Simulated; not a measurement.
# CdS: how far functionals differ on the gap

Hawleyite (CdS) (space group F4̄3m, No. 216), a = 5.757 Å. Every run used the same cell, in the unnamed code. It was relaxed with LDA.

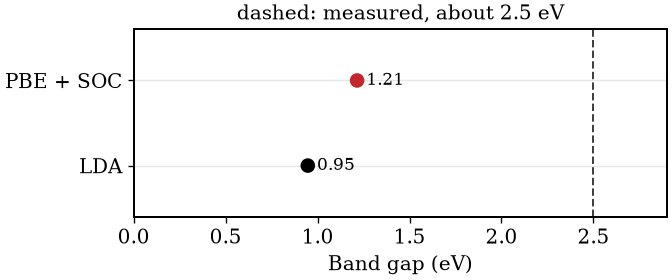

LDA gives the smallest gap, 0.95 eV, and PBE + SOC the largest, 1.21 eV. Beside the measured gap of about 2.5 eV, LDA lies 62 % too low and PBE + SOC 51 % too low. Both place the band edges at Γ, so the gap is direct. CdS usually takes another structure.

Unless a measurement is named, the values are calculated.

Wall times in the study that this comes from, which may hold more runs than are used here (LDA, CdS, 2 atoms), all on 2 threads of AMD EPYC 9B45 (Zen 5), shared host:

| program | run | k-mesh | cutoff | dense mesh | runs | wall time |
| --- | --- | --- | --- | --- | --- | --- |
| unnamed code | SCF | 6×6×6 | 420 eV | – | 2 | 0.73 to 5.5 s each |
| unnamed code | cell relaxation | 8×8×8 | 420 eV | – | 3 | 0.87 to 13 s each |
| unnamed code | SCF | 8×8×8 | 420 eV | – | 1 | 0.58 s |
| unnamed code | SCF, dense-mesh levels and bands, from a saved state | 8×8×8 | 420 eV | 20×20×20 | 1 | 2.8 s |
| unnamed code | SCF and states at listed k-points, from a saved state | 8×8×8 | 420 eV | – | 1 | 1.4 s |
| BoltzTraP2 | BoltzTraP2 interpolation and integration | – | – | 20×20×20 | 1 | 3.6 s |
| unnamed code | SCF and states at listed k-points | 6×6×6 | 420 eV | – | 4 | 0.42 to 0.64 s each |
| unnamed code | relaxation of atoms and states at listed k-points | 6×6×6 | 420 eV | – | 2 | 1.6 to 1.8 s each |
| unnamed code | DFPT phonons | 8×8×8 | 420 eV | – | 1 | 10 s |
